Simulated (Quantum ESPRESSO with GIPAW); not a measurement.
**19F and 75As NMR of AsF3, calculated**

Wanted: NMR shieldings for each site of AsF3.

Main program and level: Quantum ESPRESSO with GIPAW 8.0dev (patched build); DFT, PBEsol, plane-wave PAW (pslibrary 1.0.0 recipes), scalar-relativistic, GIPAW; a patched development version of the program.

**1. Starting point**

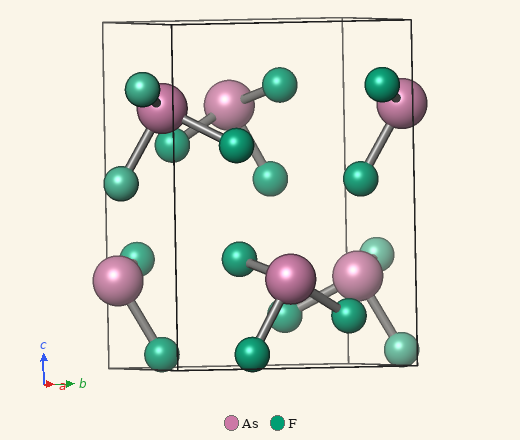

The starting structure, seen slightly off an axis (arsenic pink, fluorine teal). Some periodic images of atoms are drawn too.

The cell is a computed entry of the Materials Project; it need not be the form that is stable at ambient conditions.

This structure had its atoms relaxed beforehand (DFT, PBEsol, plane-wave PAW (pslibrary 1.0.0 recipes), Quantum ESPRESSO with GIPAW), starting from the database entry, since shieldings follow bond lengths closely.

**2. Ground state**

GIPAW is a response on top of the ground state, so the wavefunctions come first. Their errors pass straight into the induced current, hence the tight threshold. No empty states are asked for: the response is solved without them. The mesh has a spacing of 0.47 Å⁻¹ at most. The PAW files were made with ld1.x from the pslibrary 1.0.0 recipes, with GIPAW reconstruction switched on (the recipe of F slightly mended, as the packaged one fails to give a sound file).

run_scf.py

```python
from ase import Atoms
from ase.calculators.espresso import Espresso, EspressoProfile

atoms = Atoms(
    ['As', 'As', 'As', 'As', 'F', 'F', 'F', 'F', 'F', 'F', 'F', 'F', 'F', 'F', 'F', 'F'],
    cell=[
        [6.76293413, 0.00000000, 0.00000000],
        [0.00000000, 5.06847827, 0.00000000],
        [0.00000000, 0.00000000, 7.15071229],
    ],
    scaled_positions=[
        [0.28993361, 0.96174306, 0.25558782],
        [0.71006639, 0.03825694, 0.75558782],
        [0.78993361, 0.53825694, 0.25558782],
        [0.21006639, 0.46174306, 0.75558782],
        [0.18994940, 0.63327547, 0.54022111],
        [0.81005060, 0.36672453, 0.04022111],
        [0.68994940, 0.86672453, 0.54022111],
        [0.31005060, 0.13327547, 0.04022111],
        [0.43906979, 0.60818023, 0.81368397],
        [0.56093021, 0.39181977, 0.31368397],
        [0.93906979, 0.89181977, 0.81368397],
        [0.06093021, 0.10818023, 0.31368397],
        [0.17343968, 0.68807212, 0.14530911],
        [0.82656032, 0.31192788, 0.64530911],
        [0.67343968, 0.81192788, 0.14530911],
        [0.32656032, 0.18807212, 0.64530911],
    ],
    pbc=True,
)
atoms.calc = Espresso(
    profile=EspressoProfile(command='mpirun -np 4 pw.x -nk 4', pseudo_dir='./'),
    pseudopotentials={
        'As': 'As.pbesol-dn-kjpaw_psl.1.0.0-gipaw.UPF',
        'F': 'F.pbesol-n-kjpaw_psl.1.0.0-gipaw.UPF',
    },
    input_data={
        'control': {'calculation': 'scf', 'prefix': 'x', 'outdir': './tmp/'},
        'system': {'ecutwfc': 55, 'ecutrho': 330, 'nbnd': 72},
        'electrons': {'conv_thr': 1.0e-10, 'mixing_beta': 0.7, 'electron_maxstep': 100},
    },
    kpts=(2, 3, 2),
    koffset=(0, 0, 0),
)
print('energy', atoms.get_potential_energy(), 'eV')
```

ASE writes espresso.pwi from it and starts pw.x, whose log goes to espresso.pwo.

Command:

```sh
python run_scf.py
```

What it wrote:

```text
Warning: card &CELL ignored
Warning: card &FCP ignored
Warning: card &RISM ignored

     using ibrav=0 with symmetry is DISCOURAGED, use correct ibrav instead

     bravais-lattice index     =            0
     lattice parameter (alat)  =      12.7801  a.u.
     unit-cell volume          =    1654.0882 (a.u.)^3
     number of atoms/cell      =           16
     number of atomic types    =            2
     number of electrons       =       144.00
     number of Kohn-Sham states=           72
     kinetic-energy cutoff     =      55.0000  Ry
     charge density cutoff     =     330.0000  Ry
     scf convergence threshold =      1.0E-10
     mixing beta               =       0.7000
     number of iterations used =            8  plain     mixing
     Exchange-correlation= SLA-PW-PSX-PSC
                           (   1   4  10   8   0   0   0)
[...]
As               15.00    74.92159     As( 1.00)
     F                 7.00    18.99840     F ( 1.00)

      4 Sym. Ops. (no inversion) found ( 3 have fractional translation)
[...]
number of k points=     8
[...]
Dense  grid:   167497 G-vectors     FFT dimensions: (  80,  60,  80)

     Smooth grid:    91139 G-vectors     FFT dimensions: (  64,  48,  64)

     Check: negative core charge=   -0.000003

     Initial potential from superposition of free atoms

     starting charge     143.9991, renormalised to     144.0000
     Starting wfcs are   84 randomized atomic wfcs

     Self-consistent Calculation

     iteration #  1     ecut=    55.00 Ry     beta= 0.70
     Davidson diagonalization with overlap
     ethr =  1.00E-02,  avg # of iterations =  2.0

     total energy              =   -2119.20727391 Ry
     estimated scf accuracy    <       2.20500773 Ry

     iteration #  2     ecut=    55.00 Ry     beta= 0.70
     Davidson diagonalization with overlap
     ethr =  1.53E-03,  avg # of iterations =  4.0

     total energy              =   -2119.76775931 Ry
     estimated scf accuracy    <       2.83515116 Ry

     iteration #  3     ecut=    55.00 Ry     beta= 0.70
     Davidson diagonalization with overlap
     ethr =  1.53E-03,  avg # of iterations =  3.0

     total energy              =   -2120.28988828 Ry
     estimated scf accuracy    <       0.01378761 Ry

[...]
total energy              =   -2120.30280089 Ry
[...]
iteration # 12     ecut=    55.00 Ry     beta= 0.70
     Davidson diagonalization with overlap
     ethr =  1.13E-12,  avg # of iterations =  3.1

     total energy              =   -2120.30280089 Ry
     estimated scf accuracy    <          1.9E-10 Ry

     iteration # 13     ecut=    55.00 Ry     beta= 0.70
     Davidson diagonalization with overlap
     ethr =  1.35E-13,  avg # of iterations =  2.1

     End of self-consistent calculation
     [one-electron energies left out]

!    total energy              =   -2120.30280089 Ry
     total all-electron energy =    -20466.061364 Ry
     estimated scf accuracy    <          1.6E-11 Ry

     The total energy is the sum of the following terms:
     one-electron contribution =   -1120.73469470 Ry
     hartree contribution      =     633.04335147 Ry
     xc contribution           =    -319.96838364 Ry
     ewald contribution        =    -749.00544618 Ry
     one-center paw contrib.   =    -563.63762784 Ry

     convergence has been achieved in  13 iterations
[...]
JOB DONE.
```

The job ended after 70 s (4 MPI ranks of Arm Neoverse V1, shared host; peak memory 1.4 GiB).

It converged in 13 cycles to an estimated accuracy of 2e-11 Ry, on 8 irreducible k-points.

**3. Magnetic response**

The job finds the current that a weak uniform field induces (applied as a long wave, q_gipaw) and the field that this current makes at each nucleus. On atoms with p or d valence electrons much of the paramagnetic part arises close to the nucleus, where the PAW partial waves rebuild the true states. pawproj makes the reconstruction use the PAW data sets' own projectors.

nmr.in

```
&inputgipaw
  job = 'nmr'
  prefix = 'x'
  tmp_dir = './tmp/'
  restart_mode = 'from_scratch'
  verbosity = 'low'
  q_gipaw = 0.01
  spline_ps = .true.
  conv_threshold = 1.0d-11
  use_nmr_macroscopic_shape = .false.
  pawproj(1) = .true.
  pawproj(2) = .true.
/
```

Command:

```sh
mpirun -np 4 gipaw.x -in nmr.in > nmr.out
```

What it wrote:

```text
[banner, memory and clock lines left out]
[a note of our patched build left out]

     Parallelizing q-star over 1 images

     IMPORTANT: XC functional enforced from input :
     Exchange-correlation= PBESOL
                           (   1   4  10   8   0   0   0)
     Any further DFT definition will be discarded
     Please, verify this is what you really want

     Check: negative core charge=   -0.000003
[...]
alpha_pv=     70.1055 eV

     spline_ps is .false., expect some extrapolation errors

     q-space interpolation up to    66.00 Rydberg

     GIPAW job: nmr
     NMR macroscopic correction: no
[...]
Computing the magnetic susceptibility     isolve=0    ethr=  0.1000E-10
     Starting from scratch
     k-point #    1 of     8      pool #  1    cpu time:       1.7
[...]
End of magnetic susceptibility calculation

     f-sum rule (1st term):
           -96.4965          0.0000          0.0000
             0.0000        -96.5098          0.0000
             0.0000          0.0000        -96.4751

     f-sum rule (2nd term):
            -4.4431          0.0000          0.0000
             0.0000         -4.4293          0.0000
             0.0000          0.0000         -4.4477

     f-sum rule (should be  -100.9110):
          -100.9396          0.0000          0.0000
             0.0000       -100.9391          0.0000
             0.0000          0.0000       -100.9229

[... susceptibilities left out ...]
     Contributions to the NMR chemical shifts: -------------------------------

     Macroscopic shape contribution in ppm:                    0.00
             0.0000          0.0000          0.0000
             0.0000          0.0000          0.0000
             0.0000          0.0000          0.0000

     Core contribution in ppm:

     Atom  1  As  pos: (  0.289934  0.720778  0.270243)  core sigma:        2539.84
     Atom  2  As  pos: (  0.710066  0.028672  0.798912)  core sigma:        2539.84
     Atom  3  As  pos: (  0.789934  0.403396  0.270243)  core sigma:        2539.84
     Atom  4  As  pos: (  0.210066  0.346053  0.798912)  core sigma:        2539.84
     Atom  5  F   pos: (  0.189949  0.474608  0.571197)  core sigma:         305.83
     Atom  6  F   pos: (  0.810051  0.274842  0.042527)  core sigma:         305.83
     Atom  7  F   pos: (  0.689949  0.649566  0.571197)  core sigma:         305.83
     Atom  8  F   pos: (  0.310051  0.099883  0.042527)  core sigma:         305.83
     Atom  9  F   pos: (  0.439070  0.455800  0.860340)  core sigma:         305.83
     Atom 10  F   pos: (  0.560930  0.293649  0.331670)  core sigma:         305.83
     Atom 11  F   pos: (  0.939070  0.668374  0.860340)  core sigma:         305.83
     Atom 12  F   pos: (  0.060930  0.081076  0.331670)  core sigma:         305.83
     Atom 13  F   pos: (  0.173440  0.515675  0.153641)  core sigma:         305.83
     Atom 14  F   pos: (  0.826560  0.233774  0.682310)  core sigma:         305.83
     Atom 15  F   pos: (  0.673440  0.608499  0.153641)  core sigma:         305.83
     Atom 16  F   pos: (  0.326560  0.140951  0.682310)  core sigma:         305.83

     Bare contribution in ppm:

     Atom  1  As  pos: (  0.289934  0.720778  0.270243)  bare sigma:          15.74
[...]
Atom  2  As  pos: (  0.710066  0.028672  0.798912)  bare sigma:          15.74
[...]
Atom  3  As  pos: (  0.789934  0.403396  0.270243)  bare sigma:          15.74
[...]
Atom  4  As  pos: (  0.210066  0.346053  0.798912)  bare sigma:          15.74
[...]
Atom  5  F   pos: (  0.189949  0.474608  0.571197)  bare sigma:          62.31
[...]
Atom  6  F   pos: (  0.810051  0.274842  0.042527)  bare sigma:          62.31
[...]
Atom  7  F   pos: (  0.689949  0.649566  0.571197)  bare sigma:          62.31
[...]
Atom  8  F   pos: (  0.310051  0.099883  0.042527)  bare sigma:          62.31
[...]
Atom  9  F   pos: (  0.439070  0.455800  0.860340)  bare sigma:          62.03
[...]
Atom 10  F   pos: (  0.560930  0.293649  0.331670)  bare sigma:          62.03
[...]
Atom 11  F   pos: (  0.939070  0.668374  0.860340)  bare sigma:          62.03
[...]
Atom 12  F   pos: (  0.060930  0.081076  0.331670)  bare sigma:          62.03
[...]
Atom 13  F   pos: (  0.173440  0.515675  0.153641)  bare sigma:          61.32
[...]
Atom 14  F   pos: (  0.826560  0.233774  0.682310)  bare sigma:          61.32
[...]
Atom 15  F   pos: (  0.673440  0.608499  0.153641)  bare sigma:          61.32
[...]
Atom 16  F   pos: (  0.326560  0.140951  0.682310)  bare sigma:          61.32
[...]
Diamagnetic contribution in ppm:

     Atom  1  As  pos: (  0.289934  0.720778  0.270243)  dia sigma:         306.60
[...]
Atom  2  As  pos: (  0.710066  0.028672  0.798912)  dia sigma:         306.60
[...]
Atom  3  As  pos: (  0.789934  0.403396  0.270243)  dia sigma:         306.60
[...]
Atom  1  As  pos: (  0.289934  0.720778  0.270243)  para_oo sigma:         -11.95
[...]
Atom  2  As  pos: (  0.710066  0.028672  0.798912)  para_oo sigma:         -11.95
[...]
Atom  3  As  pos: (  0.789934  0.403396  0.270243)  para_oo sigma:         -11.95
[...]
Atom  4  As  pos: (  0.210066  0.346053  0.798912)  para_oo sigma:         -11.95
[...]
Atom  5  F   pos: (  0.189949  0.474608  0.571197)  para_oo sigma:           0.05
[...]
Atom  6  F   pos: (  0.810051  0.274842  0.042527)  para_oo sigma:           0.05
[...]
Atom  7  F   pos: (  0.689949  0.649566  0.571197)  para_oo sigma:           0.05
[...]
Atom  8  F   pos: (  0.310051  0.099883  0.042527)  para_oo sigma:           0.05
[...]
Atom  9  F   pos: (  0.439070  0.455800  0.860340)  para_oo sigma:           0.04
[...]
Atom 10  F   pos: (  0.560930  0.293649  0.331670)  para_oo sigma:           0.04
[...]
Atom 11  F   pos: (  0.939070  0.668374  0.860340)  para_oo sigma:           0.04
[...]
Atom 12  F   pos: (  0.060930  0.081076  0.331670)  para_oo sigma:           0.04
[...]
Atom 13  F   pos: (  0.173440  0.515675  0.153641)  para_oo sigma:           0.10
[...]
Atom 14  F   pos: (  0.826560  0.233774  0.682310)  para_oo sigma:           0.10
[...]
Atom 15  F   pos: (  0.673440  0.608499  0.153641)  para_oo sigma:           0.10
[...]
Atom 16  F   pos: (  0.326560  0.140951  0.682310)  para_oo sigma:           0.10
[...]
Paramagnetic US L_R Q_R contribution in ppm:

     Atom  1  As  pos: (  0.289934  0.720778  0.270243)  para_lq sigma:       -1034.23
[...]
Atom  2  As  pos: (  0.710066  0.028672  0.798912)  para_lq sigma:       -1034.23
[...]
Atom  3  As  pos: (  0.789934  0.403396  0.270243)  para_lq sigma:       -1034.23
[...]
Atom  4  As  pos: (  0.210066  0.346053  0.798912)  para_lq sigma:       -1034.23
[...]
Atom  5  F   pos: (  0.189949  0.474608  0.571197)  para_lq sigma:        -327.68
[...]
Atom  6  F   pos: (  0.810051  0.274842  0.042527)  para_lq sigma:        -327.68
[...]
Atom  7  F   pos: (  0.689949  0.649566  0.571197)  para_lq sigma:        -327.68
[...]
Atom  8  F   pos: (  0.310051  0.099883  0.042527)  para_lq sigma:        -327.68
[...]
Atom  9  F   pos: (  0.439070  0.455800  0.860340)  para_lq sigma:        -327.69
[...]
Atom 10  F   pos: (  0.560930  0.293649  0.331670)  para_lq sigma:        -327.69
[...]
Atom 11  F   pos: (  0.939070  0.668374  0.860340)  para_lq sigma:        -327.69
[...]
Atom 12  F   pos: (  0.060930  0.081076  0.331670)  para_lq sigma:        -327.69
[...]
Atom 13  F   pos: (  0.173440  0.515675  0.153641)  para_lq sigma:        -328.37
[...]
Atom 14  F   pos: (  0.826560  0.233774  0.682310)  para_lq sigma:        -328.37
[...]
Atom 15  F   pos: (  0.673440  0.608499  0.153641)  para_lq sigma:        -328.37
[...]
Atom 16  F   pos: (  0.326560  0.140951  0.682310)  para_lq sigma:        -328.37
[...]
Total NMR chemical shifts in ppm: ---------------------------------------
     (adopting the Simpson convention for anisotropy and asymmetry)-----------

     Atom  1  As  pos: (  0.289934  0.720778  0.270243)  Total sigma:         943.10
          1053.3152        -45.3092        213.2724
           -42.1691        808.9582        -22.9800
           206.0300        -25.3010        967.0289

     As      1    anisotropy:    430.29    eta:    0.0666
[...]
Atom  2  As  pos: (  0.710066  0.028672  0.798912)  Total sigma:         943.10
[... its tensor is left out ...]
     Atom  3  As  pos: (  0.789934  0.403396  0.270243)  Total sigma:         943.10
[... its tensor is left out ...]
     Atom  4  As  pos: (  0.210066  0.346053  0.798912)  Total sigma:         943.10
[... its tensor is left out ...]
     Atom  5  F   pos: (  0.189949  0.474608  0.571197)  Total sigma:         137.05
            16.0631         27.8923        -12.9305
            25.8019        140.7412        -78.6798
            -7.1058        -82.4634        254.3501

     F       5    anisotropy:    241.04    eta:    0.5774
[...]
Atom  6  F   pos: (  0.810051  0.274842  0.042527)  Total sigma:         137.05
[... its tensor is left out ...]
     Atom  7  F   pos: (  0.689949  0.649566  0.571197)  Total sigma:         137.05
[... its tensor is left out ...]
     Atom  8  F   pos: (  0.310051  0.099883  0.042527)  Total sigma:         137.05
[... its tensor is left out ...]
     Atom  9  F   pos: (  0.439070  0.455800  0.860340)  Total sigma:         135.59
           255.2497         76.1945         35.5372
            76.2434        128.2666         -8.9329
            31.5130         -9.7285         23.2601

     F       9    anisotropy:    236.95    eta:    0.5371
[...]
Atom 10  F   pos: (  0.560930  0.293649  0.331670)  Total sigma:         135.59
[... its tensor is left out ...]
     Atom 11  F   pos: (  0.939070  0.668374  0.860340)  Total sigma:         135.59
[... its tensor is left out ...]
     Atom 12  F   pos: (  0.060930  0.081076  0.331670)  Total sigma:         135.59
[... its tensor is left out ...]
     Atom 13  F   pos: (  0.173440  0.515675  0.153641)  Total sigma:         131.89
           127.4444        101.5397         29.0691
            96.4850        140.3097         84.4548
            29.5277         87.0168        127.9068

     F      13    anisotropy:    221.81    eta:    0.5520
[...]
Atom 14  F   pos: (  0.826560  0.233774  0.682310)  Total sigma:         131.89
[... its tensor is left out ...]
     Atom 15  F   pos: (  0.673440  0.608499  0.153641)  Total sigma:         131.89
[... its tensor is left out ...]
     Atom 16  F   pos: (  0.326560  0.140951  0.682310)  Total sigma:         131.89
[... its tensor is left out ...]
```

It took 17 min on 4 MPI ranks; peak memory 0.84 GiB.

The f-sum rule is met to 0.029 of 100.9 (0.03 %). Converged shieldings require that this miss be small, but a small miss does not prove them.

From the symmetric part of each tensor, with principal values σ11 ≤ σ22 ≤ σ33: σ_iso is their mean, the span is σ33 − σ11 and the skew 3(σ_iso − σ22)/span. (gipaw.x prints an anisotropy in another convention.)

```
site  atom no.  atoms in cell  σ_iso (ppm)  span (ppm)  skew
  As         1              4          943         440  0.91
F(1)         5              4        137.1       287.4  0.35
F(2)         9              4        135.6       279.4  0.39
F(3)        13              4        131.9       262.6  0.38
```

The macroscopic shape term is switched off. For a spherical sample the valence susceptibility of this run would add about 6 ppm to every site, a rough estimate, since the susceptibility converges slowly and lacks part of the PAW terms. Differences within the crystal don't depend on it, but shieldings of different compounds can't be compared to better than a few ppm without it.

In this run the largest span is that of As (site symmetry 1), with principal values 790, 809 and 1230 ppm.

75As also has a quadrupolar coupling here. It is not given: on PAW files the efg job of this gipaw.x leaves out the augmentation charge of neighbouring atoms and can miss by tens of per cent.

**4. NMR parameters by site**

Covalently bonded atoms count as neighbours within 1.18 times the sum of their radii. Otherwise a cation's neighbours lie within 1.2 times its shortest bond (1.3 for large cations, each anion's radius taken off where they differ), and an anion's are the cations that count it.

```
site  atom no.  atoms in cell  surroundings     bonds (Å)  σ_iso (ppm)
  As         1              4          AsF3  1.77 to 1.78          943
F(1)         5              4   bound to As         1.774        137.1
F(2)         9              4   bound to As         1.767        135.6
F(3)        13              4   bound to As         1.779        131.9
```

The 3 F sites spread over 5.2 ppm in shielding, from F(3) (least shielded) to F(1).

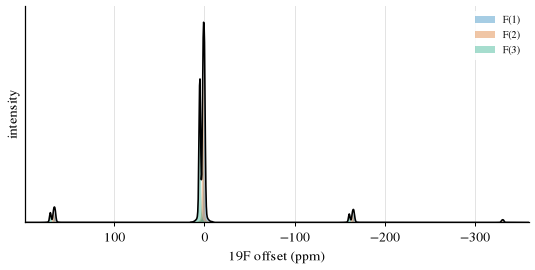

Simulated spectrum: 19F MAS at 62.5 kHz, 9.4 T (376.7 MHz), lines broadened by 2 ppm; the axis counts ppm from the isotropic position of F(1), as −Δσ; rigid lattice, with dipolar and J couplings left out. Lines over 1.5 % of the strongest (ppm: area): 171.1: 0.07, 167.4: 0.07, 165.9: 0.08, 5.2: 1.00, 1.5: 0.98, 0.0: 0.98, -160.7: 0.06, -164.4: 0.06, -165.9: 0.07. Spinning sidebands lie 165.9 ppm apart.

At this broadening the 3 sites give 2 resolved isotropic lines.

**5. Results**

```yaml
19f_shielding_without_shape_term: 131.9, 135.6, 137.1 ppm
75as_shielding_without_shape_term: 943 ppm
```

In words: 19F has 3 sites, in the ratio 1:1:1: F(3) (bound to As) at a shielding of 131.9, F(2) (bound to As) at a shielding of 135.6 and F(1) (bound to As) at a shielding of 137.1 ppm, shape term left out. A shift needs a reference, δ = σ_ref − σ, fixed on measured compounds; for 19F of this kind at this level too few were at hand, or they scattered too widely about a line, so none is given. No sound run at another cutoff or mesh is at hand, so convergence rests on the f-sum rule and on experience with these files. This build of gipaw.x prints that it is not audited and that its numbers are no references by themselves. It also reports spline_ps as false although the input sets it; why was not traced.

[Banner, clock, file and message-heading lines were taken out of the pw.x and gipaw.x logs.]

[Logs are printed without paths, hosts, clocks, repeated set-up lines and the standing remarks that a program may print on its own settings, such as how far it seeks lower states.]

[Hosts, paths, dates, database ids (printed as entryN), source tags and the programs' standing remarks are cut or masked in the printed files.]

[Where no reference line passes its bar on scatter, no shift is given, so a measured shift of this compound may stand uncompared.]
